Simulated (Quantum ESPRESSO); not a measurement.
# The band structure of TiO₂

Anatase (TiO₂) in the tetragonal space group I4₁/amd; a = 3.784 Å and c = 9.515 Å. These bands were taken from a PBE calculation by Quantum ESPRESSO (a plane-wave cutoff of 1034 eV). Dots are the computed points. Zero is the top of the valence band.

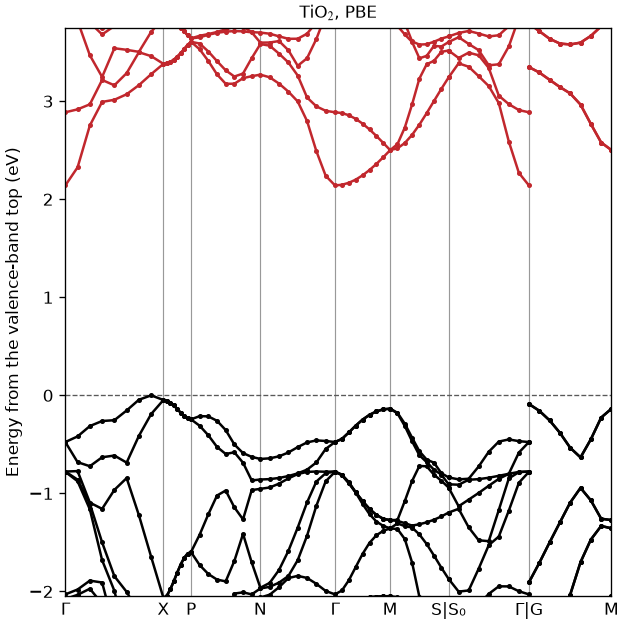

Along this path the valence-band top lies between X and Γ (about 13 % of the way from X) and the conduction-band bottom at Γ. The gap between them is 2.14 eV and indirect; the smallest vertical gap is 2.49 eV, between Γ and M (about 50 % of the way from Γ). Gaps from PBE tend to fall short of measured ones, often by a third or more.

Wall times in the study that this comes from, which may hold more runs than are used here (Quantum ESPRESSO's pw.x, PBE, TiO2, 6 atoms, cutoff 76 Ry), all on 4 MPI ranks of Arm Neoverse V1, shared host:

| run | k-mesh | wall time |
| --- | --- | --- |
| SCF | 8×8×8 | 2.3 min |
| bands at fixed density | – | 24 s |

Each time is that of one step. Some steps read the files of earlier runs, which need not all be listed here.

[This study's Quantum ESPRESSO runs used version 7.5.]
